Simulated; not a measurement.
**AlNH2 (singlet): a spread of methods, bases and active spaces at distance Al1–H3 = 1.251 Å**

What do other methods, bases and active spaces give for AlNH2 (singlet) at this geometry, and how long do they take?

Program: an electronic-structure code, Gaussian basis. Level of theory: the settings change from run to run. These are calculated values, not measurements.

### 1 What is computed

The geometry derives from a PBE0/def2-TZVP stationary point (not a proven minimum). One bond is set to the value named and the two fragments are kept rigid.

4 atoms, charge 0, spin multiplicity 1.

Atoms are counted from 1 here; the program's logs count them from 0.

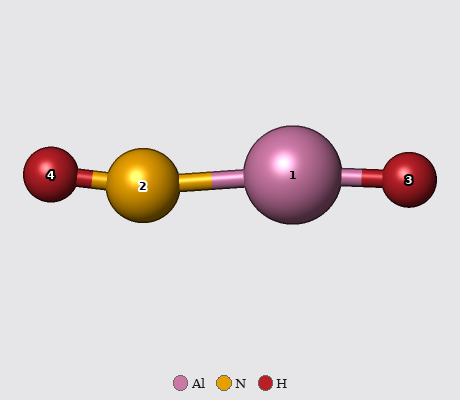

The geometry (aluminium pink, nitrogen amber, hydrogen red); atoms are numbered from 1 in the order of the file.

As a file:

```mol
AlH2N
  3D, bonds by distance, orders not assigned

  4  3  0  0  0  0  0  0  0  0999 V2000
    0.0000   -0.0153    0.7410 Al  0  0
    0.0000    0.0440   -0.8718 N   0  0
    0.0000    0.0789    1.9885 H   0  0
    0.0000   -0.1076   -1.8577 H   0  0
  1  2  8  0
  1  3  8  0
  2  4  8  0
M  END
```

### 2 NEVPT2(2,4)/cc-pVDZ

The input, in.yaml:

```yaml
crystal:
  periodic: [false, false, false]
  atoms:
    - {symbol: Al, position_ang: [0.000000, -0.015283, 0.741050]}
    - {symbol: N, position_ang: [0.000000, 0.043951, -0.871836]}
    - {symbol: H, position_ang: [0.000000, 0.078899, 1.988500]}
    - {symbol: H, position_ang: [0.000000, -0.107567, -1.857713]}
basis:
  gaussian: {orbitals: cc-pVDZ}
correlation: {method: sc_nevpt2, electrons: outside_noble_gas, active_space: {window: {electrons: 2, orbitals: 4}}}
scf: {lower_state_search: off}
```

Launch:

```console
$ dft run in.yaml --threads 1 --pin off --events-out ev --progress --plain --max-ram 2393MiB
```

What it wrote:

```text
Functional definition: HF
  name "HF"
  cite "Fock, Z. Phys. 61, 126 (1930) doi:10.1007/BF01340294"
  parent pbe
  exchange = exact_x
  correlation = 0
these checks for a lower state are left out or cut short: stability, starts, cluster_reference, orbital_swaps, neighbouring_geometries, increment
404 factors; integrals over basis functions are off by at most 1.3e-3 eV
mean field evaluation 1: about -8087.4172 eV, gradient 4.7e1 eV
mean field evaluation 2: about -8087.4186 eV, gradient 4.7e1 eV
mean field evaluation 4: about -8093.1395 eV, gradient 3.7e0 eV
mean field evaluation 8: about -8093.2017 eV, gradient 7.4e-5 eV
mean field -8093.20167751 eV, -297.4196758795 hartree, gradient 2.9e-6 eV, S^2 0.000000; 0 other end points of the search recorded, 0 dependent functions left out
reference -8093.20167751 eV, -297.4196758795 hartree; 11, 11 occupied and 31, 31 virtual orbitals, 404 factors
state -8093.89480698 eV, -297.4451479175 hartree
state -8093.89480698 eV, -297.4451479175 hartree; corrected -8099.81980073 eV, -297.6628874217 hartree
Total energy: -8099.81980073 eV, -297.6628874217 hartree
Checks for a lower state left out: stability, starts, cluster_reference, orbital_swaps, neighbouring_geometries, increment
```

It took 1.3 s on 1 thread of Arm Neoverse V1, shared host.

From the report: 16 determinants; active occupations 1.94, 0.05, 0.00, 0.00.

### 3 BCCD on UHF/6-31G

in.yaml, as its differences from that of step 2:

```diff
@@ -8,4 +8,5 @@
 basis:
-  gaussian: {orbitals: cc-pVDZ}
-correlation: {method: sc_nevpt2, electrons: outside_noble_gas, active_space: {window: {electrons: 2, orbitals: 4}}}
-scf: {lower_state_search: off}
+  gaussian: {orbitals: 6-31G}
+magnetization: {spin_polarized: true, initial_magnetization: 0}
+correlation: {method: bccd, electrons: outside_noble_gas, diis_vectors: 1}
+accuracy: high
```

Same command.

What it wrote, cut to the lines that bear on the results:

```text
Functional definition: HF
  name "HF"
  cite "Fock, Z. Phys. 61, 126 (1930) doi:10.1007/BF01340294"
  parent pbe
[...]
583 factors; integrals over basis functions are off by at most 3.9e-9 eV
[...]
mean field -8091.71349847 eV, -297.3649863083 hartree, gradient 1.3e-8 eV, S^2 0.000000; 10 other end points of the search recorded, 0 dependent functions left out
determinant -8091.71349847 eV, -297.3649863083 hartree, with singles and doubles -8096.46983869 eV, -297.5397785874 hartree
determinant -8089.16194454 eV, -297.2712184309 hartree, with singles and doubles -8092.47942704 eV, -297.3931336642 hartree
determinant -8088.89259226 eV, -297.2613199174 hartree, with singles and doubles -8092.19819307 eV, -297.3827985064 hartree
determinant -8088.56025595 eV, -297.2491067830 hartree, with singles and doubles -8092.15371440 eV, -297.3811639454 hartree
determinant -8088.43478571 eV, -297.2444958368 hartree, with singles and doubles -8091.89420394 eV, -297.3716271118 hartree
6 core orbitals not correlated: weight in the atoms' cores, before any rotation towards them, 1.000 or more for the frozen orbitals, at most 0.000 for the correlated occupied ones
reference -8091.71349847 eV, -297.3649863083 hartree; 5, 5 occupied and 15, 15 virtual orbitals, 583 factors
second order -4.56097144 eV of doubles, -0.00000000 eV of singles
cycle   1  -4.68174608 eV  change    7.5e-2 eV  update   3.9e-2
[...]
cycle  32  -4.70105329 eV  change  -3.0e-10 eV  update  8.7e-10
Total energy: -8096.41455176 eV, -297.5377468304 hartree
```

It took 1.9 s on 1 thread of Arm Neoverse V1, shared host.

From the report: ⟨S²⟩ of the determinant 0.000 (pure singlet: 0.00); correlation -4.7011 eV; largest double amplitude 0.09.

### 4 BCCD(T) on RHF/cc-pVDZ

in.yaml, as its differences from that of step 3:

```diff
@@ -8,5 +8,5 @@
 basis:
-  gaussian: {orbitals: 6-31G}
-magnetization: {spin_polarized: true, initial_magnetization: 0}
-correlation: {method: bccd, electrons: outside_noble_gas, diis_vectors: 1}
-accuracy: high
+  gaussian: {orbitals: cc-pVDZ}
+magnetization: {spin_polarized: false}
+correlation: {method: bccd_t, electrons: all}
+scf: {lower_state_search: off}
```

The command is unchanged.

What it wrote, cut to the lines that bear on the results:

```text
Functional definition: HF
  name "HF"
  cite "Fock, Z. Phys. 61, 126 (1930) doi:10.1007/BF01340294"
  parent pbe
[...]
404 factors; integrals over basis functions are off by at most 1.3e-3 eV
[...]
mean field -8093.20167751 eV, -297.4196758795 hartree, gradient 2.9e-6 eV, S^2 0.000000; 0 other end points of the search recorded, 0 dependent functions left out
reference -8093.20167751 eV, -297.4196758795 hartree; 11, 11 occupied and 31, 31 virtual orbitals, 404 factors
second order -6.84715504 eV of doubles, -0.00000000 eV of singles
cycle   1  -6.79037180 eV  change    5.7e-2 eV  update   1.2e-1
[...]
cycle  10  -7.14237308 eV  change    1.7e-5 eV  update   2.0e-5
perturbative correction -0.32962138 eV, -0.0121133624 hartree
Total energy: -8100.67367198 eV, -297.6942666113 hartree
Checks for a lower state left out: stability, starts, cluster_reference, orbital_swaps, neighbouring_geometries, increment
```

Wall time 0.79 s (1 thread of Arm Neoverse V1, shared host).

From the report: correlation -7.4720 eV; largest double amplitude 0.07.

### 5 CCSDT on RHF/cc-pVDZ

in.yaml, as its differences from that of step 4:

```diff
@@ -10,3 +10,2 @@
 magnetization: {spin_polarized: false}
-correlation: {method: bccd_t, electrons: all}
-scf: {lower_state_search: off}
+correlation: {method: ccsdt, electrons: outside_noble_gas}
```

The command is unchanged.

What it wrote, cut to the lines that bear on the results:

```text
Functional definition: HF
  name "HF"
  cite "Fock, Z. Phys. 61, 126 (1930) doi:10.1007/BF01340294"
  parent pbe
[...]
757 factors; integrals over basis functions are off by at most 2.2e-7 eV
[...]
mean field -8093.20179974 eV, -297.4196803713 hartree, gradient 2.9e-6 eV, S^2 0.000000; 0 other end points of the search recorded, 0 dependent functions left out
6 core orbitals not correlated: weight in the atoms' cores, before any rotation towards them, 1.000 or more for the frozen orbitals, at most 0.000 for the correlated occupied ones
reference -8093.20179974 eV, -297.4196803713 hartree; 5, 5 occupied and 31, 31 virtual orbitals, 757 factors
second order -6.63920557 eV of doubles, -0.00000000 eV of singles
cycle   1  -6.60431202 eV  change    3.5e-2 eV  update   1.4e-1
[...]
cycle  18  -7.29312665 eV  change    6.5e-7 eV  update   1.8e-7
Total energy: -8100.49492640 eV, -297.6876978324 hartree
```

Run time: 2.6 s. Hardware: 1 thread of Arm Neoverse V1, shared host.

From the report: correlation -7.2931 eV; T1 0.031; largest double amplitude 0.09.

### 6 BCCD(T) on UHF/cc-pVDZ

in.yaml, as its differences from that of step 5:

```diff
@@ -9,3 +9,4 @@
   gaussian: {orbitals: cc-pVDZ}
-magnetization: {spin_polarized: false}
-correlation: {method: ccsdt, electrons: outside_noble_gas}
+magnetization: {spin_polarized: true, initial_magnetization: 0}
+hamiltonian: {pseudopotentials: {relativity: scalar}}
+correlation: {method: bccd_t, electrons: outside_noble_gas}
```

Same command.

What it wrote, cut to the lines that bear on the results:

```text
Functional definition: HF
  name "HF"
  cite "Fock, Z. Phys. 61, 126 (1930) doi:10.1007/BF01340294"
  parent pbe
[...]
404 factors; integrals over basis functions are off by at most 1.3e-3 eV
[...]
mean field -8104.69196944 eV, -297.8419363195 hartree, gradient 9.5e-7 eV, S^2 0.000000; 10 other end points of the search recorded, 0 dependent functions left out
determinant -8104.69196944 eV, -297.8419363195 hartree, with singles and doubles -8111.68385343 eV, -298.0988833169 hartree
determinant -8102.24945635 eV, -297.7521756190 hartree, with singles and doubles -8107.88639030 eV, -297.9593291207 hartree
determinant -8101.94345006 eV, -297.7409300951 hartree, with singles and doubles -8107.61081505 eV, -297.9492019170 hartree
determinant -8101.63032300 eV, -297.7294228880 hartree, with singles and doubles -8107.56270529 eV, -297.9474339160 hartree
determinant -8101.55306873 eV, -297.7265838459 hartree, with singles and doubles -8107.36884514 eV, -297.9403096868 hartree
6 core orbitals not correlated: weight in the atoms' cores, before any rotation towards them, 1.000 or more for the frozen orbitals, at most 0.000 for the correlated occupied ones
reference -8104.69196944 eV, -297.8419363195 hartree; 5, 5 occupied and 31, 31 virtual orbitals, 404 factors
second order -6.64278671 eV of doubles, -0.00000000 eV of singles
cycle   1  -6.92815366 eV  change    6.4e-2 eV  update   2.8e-2
[...]
cycle   9  -6.94977693 eV  change    3.9e-7 eV  update   4.5e-6
perturbative correction -0.32436267 eV, -0.0119201081 hartree
Total energy: -8111.96610904 eV, -298.1092560191 hartree
Relativity: scalar
```

It took 3.7 s on 1 thread of Arm Neoverse V1, shared host.

From the report: ⟨S²⟩ of the determinant 0.000 (pure singlet: 0.00); correlation -7.2741 eV; largest double amplitude 0.07.

### 7 CCSD(T) on UHF/cc-pVDZ

in.yaml, as its differences from that of step 6:

```diff
@@ -10,3 +10,2 @@
 magnetization: {spin_polarized: true, initial_magnetization: 0}
-hamiltonian: {pseudopotentials: {relativity: scalar}}
-correlation: {method: bccd_t, electrons: outside_noble_gas}
+correlation: {method: ccsd_t, electrons: all}
```

The command is unchanged.

What it wrote, cut to the lines that bear on the results:

```text
Functional definition: HF
  name "HF"
  cite "Fock, Z. Phys. 61, 126 (1930) doi:10.1007/BF01340294"
  parent pbe
[...]
404 factors; integrals over basis functions are off by at most 1.3e-3 eV
[...]
mean field -8093.20167751 eV, -297.4196758795 hartree, gradient 9.5e-7 eV, S^2 0.000000; 10 other end points of the search recorded, 0 dependent functions left out
determinant -8093.20167751 eV, -297.4196758795 hartree, with singles and doubles -8100.38576004 eV, -297.6836860427 hartree
determinant -8090.75530485 eV, -297.3297733424 hartree, with singles and doubles -8096.58847665 eV, -297.5441384523 hartree
determinant -8090.45022668 eV, -297.3185619263 hartree, with singles and doubles -8096.31285606 eV, -297.5340095824 hartree
determinant -8090.13364818 eV, -297.3069278812 hartree, with singles and doubles -8096.26594898 eV, -297.5322857787 hartree
determinant -8090.05590015 eV, -297.3040706936 hartree, with singles and doubles -8096.06947614 eV, -297.5250655351 hartree
reference -8093.20167751 eV, -297.4196758795 hartree; 11, 11 occupied and 31, 31 virtual orbitals, 404 factors
second order -6.84715502 eV of doubles, -0.00000000 eV of singles
cycle   1  -7.18386966 eV  change    2.1e-4 eV  update   5.6e-4
[...]
cycle   7  -7.18382307 eV  change    1.3e-6 eV  update   5.1e-6
perturbative correction -0.29066200 eV, -0.0106816317 hartree
Total energy: -8100.67616259 eV, -297.6943581396 hartree
```

Run time: 7 s. Hardware: 1 thread of Arm Neoverse V1, shared host.

From the report: ⟨S²⟩ of the determinant 0.000 (pure singlet: 0.00); correlation -7.4745 eV; T1 0.020; largest double amplitude 0.07.

### 8 All runs side by side

```
                                  level         correlated  functions  energy (eV)    time
                    NEVPT2(2,4)/cc-pVDZ  outside noble gas         42   -8099.8198   1.3 s
                      BCCD on UHF/6-31G  outside noble gas         26   -8096.4146   1.9 s
                 BCCD(T) on RHF/cc-pVDZ                all         42   -8100.6737  0.79 s
                   CCSDT on RHF/cc-pVDZ  outside noble gas         42   -8100.4949   2.6 s
BCCD(T) on UHF/cc-pVDZ (relativity set)  outside noble gas         42   -8111.9661   3.7 s
                 CCSD(T) on UHF/cc-pVDZ                all         42   -8100.6762     7 s
```

### 9 Outcome

```
quantity                           value
    runs                               6
quickest  BCCD(T) on RHF/cc-pVDZ, 0.79 s
 slowest     CCSD(T) on UHF/cc-pVDZ, 7 s
```

What this shows: Total energies in different bases, with other cores or another treatment of relativity can't be set against each other. CCSD(T) on UHF/cc-pVDZ took 9 times as long as BCCD(T) on RHF/cc-pVDZ; the jobs differ in more than the method.
